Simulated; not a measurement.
# GaN: electron bands

GaN, hexagonal, space group P6₃mc (No. 186), a = 3.183 Å and c = 5.184 Å. These bands were calculated with the r²SCAN functional (a plane-wave cutoff of 600 eV and 9 × 9 × 4 k-points). Dots are the computed points. Zero is the top of the valence band.

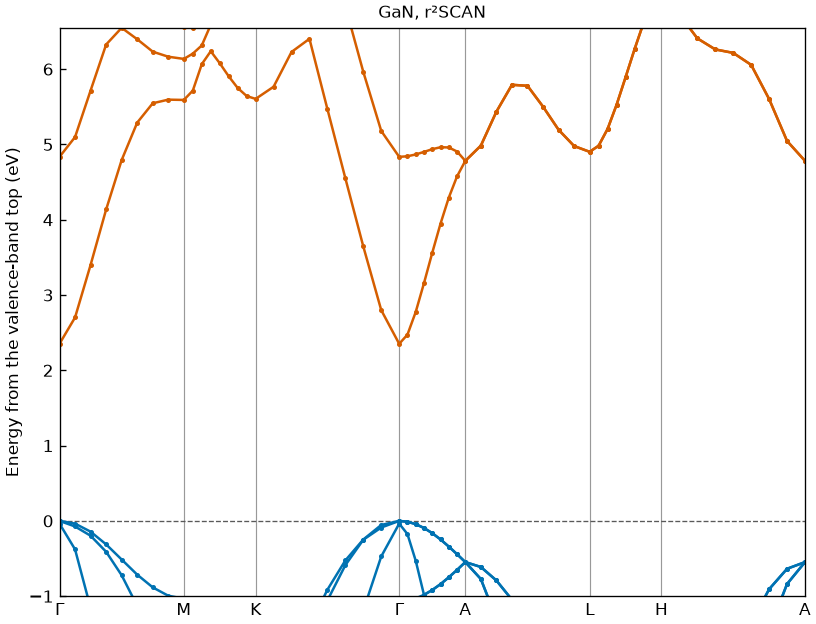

Both band edges lie at Γ on this path. The smallest gap on the path, 2.35 eV, is a vertical one to within 0.01 eV.

| point | highest filled (eV) | lowest empty (eV) | difference (eV) |
| --- | --- | --- | --- |
| Γ | 0.00 | 2.35 | 2.35 |
| M | −1.03 | 5.59 | 6.62 |
| K | −2.80 | 5.61 | 8.41 |
| A | −0.55 | 4.78 | 5.33 |
| L | −1.95 | 4.90 | 6.85 |
| H | −1.53 | 7.03 | 8.56 |

Some of these levels lie outside the frame of the plot.

Measured cost: 30 s on 4 threads of Intel Xeon at 2.50GHz (Skylake/Cascade Lake), shared host (SCF, dense-mesh levels and bands, from a saved state, r2SCAN, GaN, 4 atoms, k-mesh 9×9×4, cutoff 600 eV, dense mesh 18×18×8). The earlier runs whose files it reads are not counted.
